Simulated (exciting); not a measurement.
# X-ray absorption near the N K edge of Li₂ZrN₂, electron and core hole interacting

Li₂ZrN₂ in the trigonal space group P3̄m1; a = 3.278 Å and c = 5.434 Å. The absorbing N atom has four Li at 2.08 to 2.14 Å and three Zr at 2.25 Å as nearest neighbours. The all-electron program exciting solved the Bethe–Salpeter equation for the N K edge on LDA bands, with 25 empty bands on 5 × 5 × 2 k-points and a Lorentzian half width of 0.45 eV. One curve leaves out the interaction between the excited electron and the core hole.

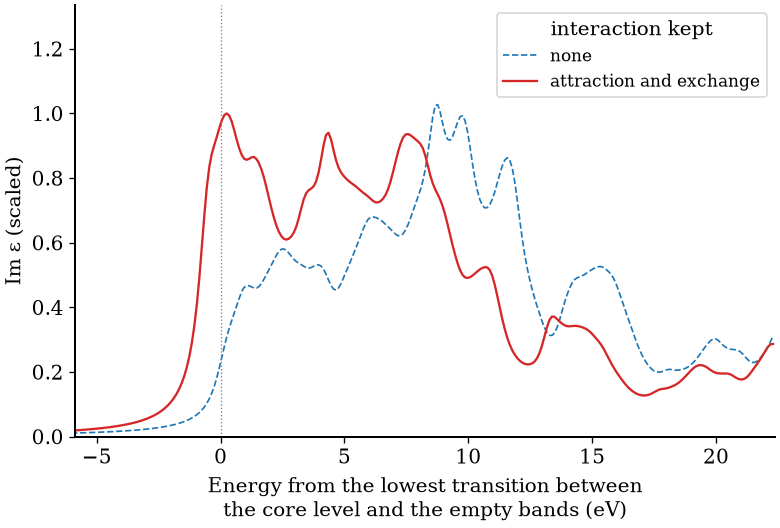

Of the absorption drawn, the part below 3 eV rises from 14 to 29 %: the attraction between the electron and the hole moves weight down. The first bright line lies 0.6 eV below the plot's zero: there the electron is bound to the core hole, though the broadening merges the line with its neighbours. On 50 k-points such energies aren't converged. With 50 k-points the small features at higher energy aren't all real. Whether Li₂ZrN₂ takes this structure at room conditions isn't tested here.

Values given without a source come from calculations.

Wall times in the study that this comes from, which may hold more runs than are used here (exciting, LDA, LAPW, Li2ZrN2, 5 atoms), on shared hosts:

| run | k-mesh | empty bands | hardware | runs | wall time |
| --- | --- | --- | --- | --- | --- |
| SCF | 5×5×3 | – | 2 MPI ranks of Arm Neoverse V1 | 2 | 32 to 34 s each |
| core-level BSE | 5×5×2 | 25 | 2 MPI ranks of Arm Neoverse V1 | 1 | 12 min |
| independent-particle core spectrum, from stored matrix elements | 5×5×2 | 25 | 2 threads of Arm Neoverse V1 | 1 | 1.5 s |

Each time is that of one step. Some steps read the files of earlier runs, which need not all be listed here.
